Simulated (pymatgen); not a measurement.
# MgNiH₃ seen with X-rays and with neutrons

MgNiH₃ in the cubic space group Pm3̄m, a = 3.314 Å (computed by DFT). Both patterns were computed from this one structure by kinematic theory, for X-rays of 0.7749 Å and neutrons of 1.594 Å (nuclear scattering alone). The axis d doesn’t depend on the wavelength, so lines of the same planes stand at the same place.

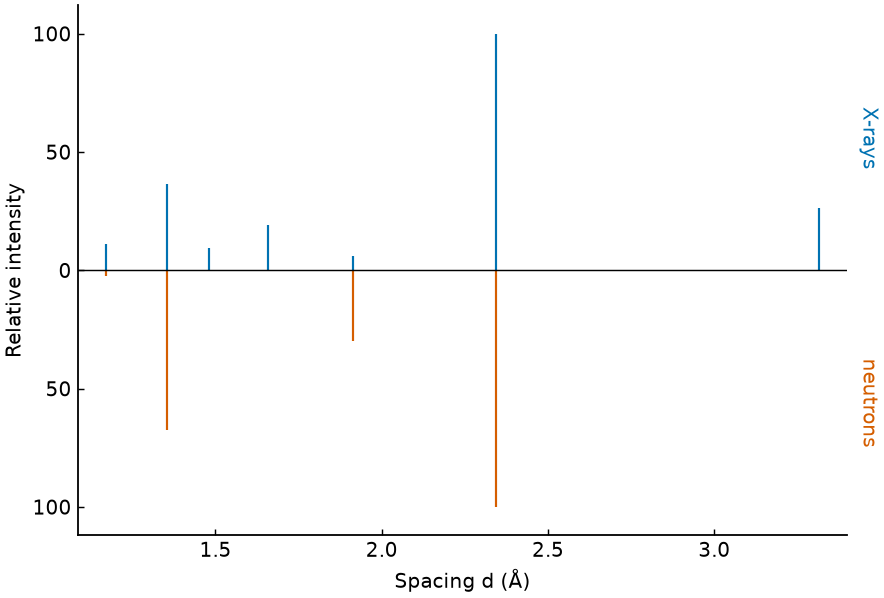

(110), at d = 2.343 Å, is the strongest line with both in the range shown. (211) goes from 36 % with X-rays to 68 % with neutrons. X-rays scatter from electrons, so Ni with 28 of them outweighs H with 1, and the atoms' scattering falls off towards small d. Neutrons scatter from nuclei, without such a fall-off, and with scattering lengths that have nothing to do with the number of electrons: 10.3 fm for Ni, 5.4 fm for Mg and −3.7 fm for H. The negative sign of H means a phase opposite to that of the other nuclei. The X-ray pattern was computed with the atoms at rest, the neutron pattern with B factors of 0.6 to 1.2 Å². Both patterns are scaled to their strongest line in the range shown; lines under about 2 % are missing. The structure is taken as given: this run doesn't tell whether it is the form that the compound takes at room conditions.

Measured cost of the runs behind these results (pymatgen, MgNiH3), all on 1 thread of Arm Neoverse V2, shared host:

| run | wall time |
| --- | --- |
| X-ray powder pattern | 1.2 s |
| neutron powder pattern | 1.4 s |
